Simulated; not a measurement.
# The energy per atom of RbCl (Fm-3m)

Wanted: RbCl (Fm-3m) at rest, in the settings of the defect cells.

Main program and level: unnamed code; plane-wave PAW DFT, PBEsol; relaxation of a reference phase for chemical potentials; PAW set soft_1.

### 1. Set-up

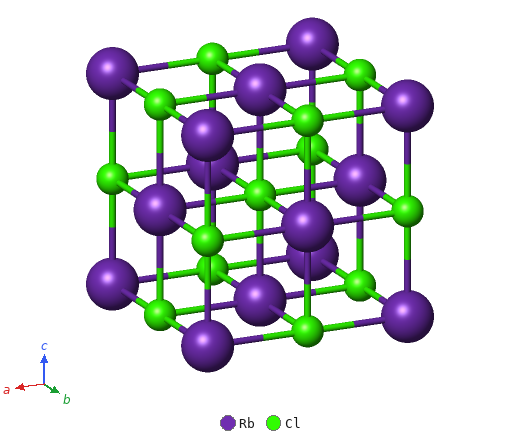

The starting structure, seen from a free direction (rubidium purple, chlorine green). This picture shows the conventional cell, with its axes. Some periodic images of atoms are drawn too.

### 2. Reference phase

Cell and atoms are relaxed together, until forces and stress fall under their thresholds.

Contents of pbesol/input.yaml:

```yaml
crystal:
  lattice:
    - [0.0, 3.3087073, 3.3087073]
    - [3.3087073, 0.0, 3.3087073]
    - [3.3087073, 3.3087073, 0.0]
  atoms:
    - { symbol: Rb, position: [0.0, 0.0, 0.0] }
    - { symbol: Cl, position: [0.5, 0.5, 0.5] }
basis:
  ecutwfc: 420
  xc_grid: 2
hamiltonian:
  xc: pbesol
  pseudopotentials: { kind: paw, paw: { folder: soft_1 }, xc_functional: pbe }
kpoints:
  mp_grid: { grid: [7, 7, 7] }
scf:
  occupations: { method: fermi_dirac, width: 0.01 }
  max_iter: 150
output:
  forces: true
  stress: true
relax:
  f_tol: 0.01
  max_steps: 60
  cell: {}
checkpoint:
  write: "../pbesol.run"
  compress: false
  write_wavefunctions: false
  write_every: 100000
```

Run with:

```console
$ dft run input.yaml --threads 4 --pin off --max-ram 15073MiB --backend cpu --events-out ev --progress --plain --runs-dir out
```

Numbers of over 12 decimals in the logs are rounded to 6 here.

The log of the run:

```text
[... repeated set-up lines and file paths are left out, and long positions are rounded to six places ...]
Engine: dft, aarch64-unknown-linux-gnu
Pseudopotentials: kind: paw
Pseudopotential: Rb, paw, valence charge 9, recommended cutoff 420 eV (normal), soft_1/Rb.paw
Pseudopotential: Cl, paw, valence charge 7, recommended cutoff 420 eV (normal), soft_1/Cl.paw
Functional definition: PBEsol
  exchange = pbesol_x
  correlation = pbesol_c
Crystal: 2 atoms, lattice volume = 72.444 Å³
Basis set: ecut = 420 eV, 1411 PW (Γ), exchange–correlation on 64×64×64 points (8 copies of the dense FFT grid, shifted against one another)
Bands: 12, of which v1, the nominal top of the filled ones, is band 8 counted from 1 (7 counted from 0)
Symmetry: 48 space group operations
Space group: Fm-3m (ITA 225), of the structure as read, at distance tolerance 4.2e-5 Å
k-points: 20 of 343
Non-local potential: Rb, projectors of the file, l = 0: 3, l = 1: 2, l = 2: 2
Non-local potential: Cl, projectors of the file, l = 0: 2, l = 1: 2, l = 2: 1
PAW form: soft (Blöchl's): semilocal exchange-correlation on the pseudo side does not see the compensation charge
PAW frozen core: Rb, regenerated for the run's functional, and the local potential with it (the file was generated under x = pbe(κ = 0.804, μ = 0.219515), c = pbe(β = 0.066725))
PAW frozen core: Cl, regenerated for the run's functional, and the local potential with it (the file was generated under x = pbe(κ = 0.804, μ = 0.219515), c = pbe(β = 0.066725))
PAW one-centre angular grid: Rb, 110 points (default); XC on 64 Gauss nodes
PAW one-centre angular grid: Cl, 110 points (default); XC on 64 Gauss nodes
Initial density: superposition of atomic densities (chi_scale 0.1, normalization cell, long waves kept (reshape's long-wave potential 0.00 eV rms))
Initial wavefunctions: pseudopotential atomic-orbital guess
Functional: x = pbesol(κ = 0.804, μ = 0.123457), c = pbesol(β = 0.046)
SCF iter   1: F=—  HF=-4282.444919 eV  |F-HF|=—  |Δ(HF+E_count)|=         —  Δρ=3.93e-2  dr2=2.03e0  ethr=3.10e-3  ⟨swp⟩=8.2  Hψ=1776  notcnv=0
preconditioner: auto → none  [insulator: Δε(μ)=3.370 eV  Ē_g=13.375 eV  σ=0.010 eV  W_gap=1.00  n_scr=14 (ndim 8)  ℏωp=16.3 eV  f_vac=0.000  D(μ)=0.00/eV (n_scr^D=0)  ε∞_Penn≈2.5]
SCF iter   2: F=—  HF=-4281.719446 eV  |F-HF|=—  |Δ(HF+E_count)|=   7.25e-1  Δρ=1.17e-2  dr2=1.67e-1  ethr=3.10e-3  ⟨swp⟩=3.5  Hψ=728  notcnv=0
SCF iter   3: F=—  HF=-4281.684499 eV  |F-HF|=—  |Δ(HF+E_count)|=   3.49e-2  Δρ=3.89e-3  dr2=1.51e-2  ethr=1.05e-3  ⟨swp⟩=2.1  Hψ=386  notcnv=0
SCF iter   4: F=—  HF=-4281.693718 eV  |F-HF|=—  |Δ(HF+E_count)|=   9.22e-3  Δρ=1.19e-3  dr2=9.87e-4  ethr=9.43e-5  ⟨swp⟩=3.7  Hψ=681  notcnv=0
SCF iter   5: F=—  HF=-4281.695228 eV  |F-HF|=—  |Δ(HF+E_count)|=   1.51e-3  Δρ=1.22e-4  dr2=2.08e-5  ethr=6.17e-6  ⟨swp⟩=3.9  Hψ=546  notcnv=0
SCF iter   6: F=—  HF=-4281.695238 eV  |F-HF|=—  |Δ(HF+E_count)|=   9.66e-6  Δρ=5.50e-5  dr2=2.98e-6  ethr=1.30e-7  ⟨swp⟩=2.0  Hψ=448  notcnv=0
SCF iter   7: F=—  HF=-4281.695237 eV  |F-HF|=—  |Δ(HF+E_count)|=   9.88e-7  Δρ=1.41e-5  dr2=1.79e-7  ethr=1.86e-8  ⟨swp⟩=2.0  Hψ=290  notcnv=0
SCF iter   8: F=-4281.695237 eV  HF=-4281.695237 eV  |F-HF|=8.70e-10  |Δ(HF+E_count)|=   5.31e-8  Δρ=1.05e-6  dr2=1.28e-9  ethr=6.25e-10  ⟨swp⟩=5.0  Hψ=856  notcnv=0
SCF 1 converged in 8 iterations: F = -4281.695237 eV  dr2 = 1.28e-9
  greatest PAW one-centre occupation: 0.973 electrons in one spin orbital (limit 2), on the Rb atom at site 0 (counted from 0), in its partial waves of l = 0
relax step   1: F+E_penalty+E_count = -4281.69523711 eV  Δ(F+E_penalty+E_count) = +0.000e0 eV  max|allowed force component| = 2.321e-29 eV/Å  Δτ_max = 0.0000 Å  P = -0.512 GPa  Ω = 72.444 Å³  (8 SCF iters, dr2 threshold 1.00e-7 eV, accepted)
[... the SCF cycles and remarks between the steps are left out from here to the last step ...]
relax step   2: F+E_penalty+E_count = -4281.69807452 eV  Δ(F+E_penalty+E_count) = -2.837e-3 eV  max|allowed force component| = 2.021e-30 eV/Å  Δτ_max = 0.0000 Å  P = -0.285 GPa  Ω = 71.316 Å³  energy of the carried Pulay correction = +1.813e-5 eV  (4 SCF iters, dr2 threshold 2.00e-7 eV, accepted)
relax step   3: F+E_penalty+E_count = -4281.69925055 eV  Δ(F+E_penalty+E_count) = -1.176e-3 eV  max|allowed force component| = 1.394e-29 eV/Å  Δτ_max = 0.0000 Å  P = +0.022 GPa  Ω = 69.944 Å³  energy of the carried Pulay correction = +4.057e-5 eV  (5 SCF iters, dr2 threshold 2.00e-7 eV, accepted)
Initial wavefunctions: pseudopotential atomic-orbital guess (no wavefunctions were taken with the density)
iter 1 solved again at ethr=1.55e-6 eV; its pass at ethr=3.10e-3 eV (dr2=2.47e-4 eV) is discarded
SCF iter   1: F=—  HF=-4281.699209 eV  |F-HF|=—  |Δ(HF+E_count)|=         —  Δρ=1.54e-5  dr2=3.09e-8  ethr=1.55e-6  ⟨swp⟩=3.7  Hψ=2536  notcnv=0
eigensolver tolerance schedule: the retry pair's looser diagonalisation over-reported the residual by 8016.02 of it (diagonalisation noise at an unbounded share of the residual, at the tolerance the schedule requests for it); [...]
SCF iter   2: F=—  HF=-4281.699212 eV  |F-HF|=—  |Δ(HF+E_count)|=   3.79e-6  Δρ=7.85e-6  dr2=8.89e-9  ethr=1.93e-10  ⟨swp⟩=3.5  Hψ=553  notcnv=0
SCF iter   3: F=—  HF=-4281.699212 eV  |F-HF|=—  |Δ(HF+E_count)|=   3.56e-8  Δρ=7.05e-7  dr2=3.74e-10  ethr=5.56e-11  ⟨swp⟩=2.0  Hψ=379  notcnv=0
SCF iter   4: F=—  HF=-4281.699212 eV  |F-HF|=—  |Δ(HF+E_count)|=  5.64e-11  Δρ=2.17e-7  dr2=2.08e-11  ethr=2.34e-12  ⟨swp⟩=2.0  Hψ=334  notcnv=0
SCF iter   5: F=-4281.699212 eV  HF=-4281.699212 eV  |F-HF|=4.55e-12  |Δ(HF+E_count)|=  4.27e-11  Δρ=7.58e-8  dr2=4.90e-12  ethr=1.00e-12  ⟨swp⟩=7.0  Hψ=1128  notcnv=0
SCF 4 converged in 5 iterations: F = -4281.699212 eV  dr2 = 4.90e-12
relax step   4: F+E_penalty+E_count = -4281.69921235 eV  Δ(F+E_penalty+E_count) = +3.819e-5 eV  max|allowed force component| = 1.387e-29 eV/Å  Δτ_max = 0.0000 Å  P = +0.022 GPa  Ω = 69.944 Å³  stress off target by 2.17e-2 GPa  SCF on the basis re-selected at this cell (its energy is not comparable with the rows above)  (5 SCF iters)
basis re-selected at this cell: Δ(F+E_penalty+E_count) = +3.819e-5 eV, ΔP = -0.000 GPa vs the last step (what re-selecting the basis moved, of the pressure what is left beyond the Pulay correction that the steps carried, after the strain that the cell walked [...]
SCF converged after 5 iterations
Free energy (F): -4281.699212 eV
Harris-Foulkes:  -4281.699212 eV  (|F-HF|=4.55e-12)
Internal energy: -4281.699212 eV  (E = F + TS)
E sigma→0 (E₀):  -4281.699212 eV
Fermi energy:    3.521711 eV
--- Per-component energies (eV) ---
  E_band       = -104.370157
  E_kinetic    = 334.480057
  E_local      = -799.978484  (includes V_loc(G=0)·N_el)
  E_nonlocal   = 220.707709
  E_hartree    = 215.381661
  E_xc         = -229.970716
  E_vxc        = -245.668442  (∫ρ·V_xc dr)
  E_paw        = -3215.242659  (= ΣΔE_a)
  E_vpaw       = -44.674456  (= ΣTr[D̂ρ^β])
  E_aug_tail   = 0.000091  (compensation charges beyond the density's cutoff)
  E_ewald      = -807.278975
  E_core_change = 0.202103  (= ΣΔE_core)
  E_smearing   = -0.000000  (= −TS)
  E_closure    = 0.000000  (closes the sum)
  Σ components = -4281.699212   (vs F -4281.699212, Δ=0.00e0)
--- Forces (eV/Å), atoms counted from 1 ---
  atom   1  Rb    -0.00000000     0.00000000    -0.00000000
  atom   2  Cl     0.00000000    -0.00000000     0.00000000
  max |Σ_I F_I| component: 2.27e-29 eV/Å
--- Stress (GPa, compression-positive) ---
        0.021660      -0.000000      -0.000000
       -0.000000       0.021660       0.000000
       -0.000000      -0.000000       0.021660
  P = ⅓ Tr σ = 0.0217 GPa (0.217 kbar)
--- Relaxed structure (3 steps of the walk, 3 accepted, 1 SCFs on fresh bases) ---
  F+E_penalty+E_count = -4281.69921235 eV   max|allowed force component| = 1.387e-29 eV/Å   (the final SCF, on the basis selected at the relaxed cell)
  cell:  # Å, volume = 69.9436 Å³
    - [0, 3.270187, 3.270187]
    - [3.270187, 0, 3.270187]
    - [3.270187, 3.270187, 0]
  atoms:
    - { symbol: Rb, position: [0, 0, 0] }
    - { symbol: Cl, position: [0.500000, 0.500000, 0.500000] }
```

Run time: 1.7 s. Hardware: 4 threads of Arm Neoverse V1, shared host; peak memory 0.31 GiB.

The steps of the relaxation:

| step | energy less that of the first step (eV) | largest force component (eV/Å) | pressure (GPa) | volume (Å³) |
| --- | --- | --- | --- | --- |
| 1 | 0.0000 | 0.0000 | -0.51 | 72.44 |
| 2 | -0.0028 | 0.0000 | -0.29 | 71.32 |
| 3 | -0.0040 | 0.0000 | 0.02 | 69.94 |
| 4* | -0.0040 | 0.0000 | 0.02 | 69.94 |

Relaxation steps marked * repeat the geometry before them on a plane-wave basis chosen anew for their cell, so energy and pressure can jump there.

Forces are held to the 48 operations that the run works with; a distortion that breaks them can't arise in this run.

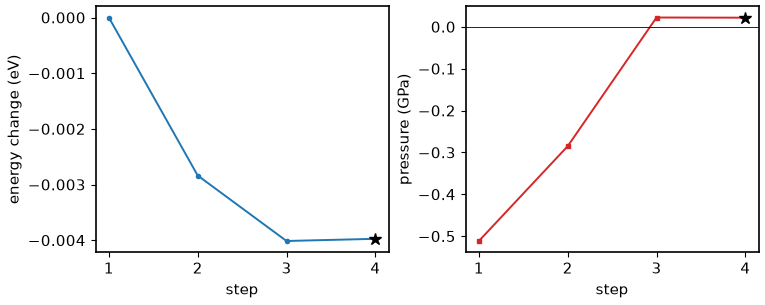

Energy and pressure along the relaxation. Stars mark steps on a basis chosen anew.

| conventional cell, symmetrised | before | after | change |
| --- | --- | --- | --- |
| a (Å) | 6.617 | 6.540 | -1.2 % |
| b (Å) | 6.617 | 6.540 | -1.2 % |
| c (Å) | 6.617 | 6.540 | -1.2 % |
| volume (Å³/atom) | 36.22 | 34.97 | -3.5 % |

Final coordinates:

```xyz
2
Lattice="0.0000 3.2702 3.2702 3.2702 0.0000 3.2702 3.2702 3.2702 0.0000" Properties=species:S:1:pos:R:3 pbc="T T T"
Rb    0.0000    0.0000    0.0000
Cl    3.2702    3.2702    3.2702
```

Numbers from this step:

| Quantity | Value |
| --- | --- |
| energy per atom on the program's zero | -2140.8496 eV |

The relaxation ends with a pressure of 0.02 GPa.

### 3. Outcome

```
formation energy from Rb (bcc) and Cl (Cl2 molecule) : -1.991 eV/atom
volume per atom, start and end                       : 36.22 and 34.97 Å³
cell vectors at the end, lengths                     : 4.625, 4.625, 4.625 Å
```

**Reading.** The cell shrank by 3.5 % in volume. The energy per atom is on the program's own zero and has a meaning only in differences between runs alike.

[Logs are printed without paths, hosts, clocks, repeated set-up lines and the standing remarks that a program may print on its own settings, such as how far it seeks lower states.]

[Elemental Th, Pa, Ac and Ra were run at their measured lattice, without relaxation.]

[Hosts, paths, dates, database ids (printed as entryN), source tags and the programs' standing remarks are cut or masked in the printed files.]
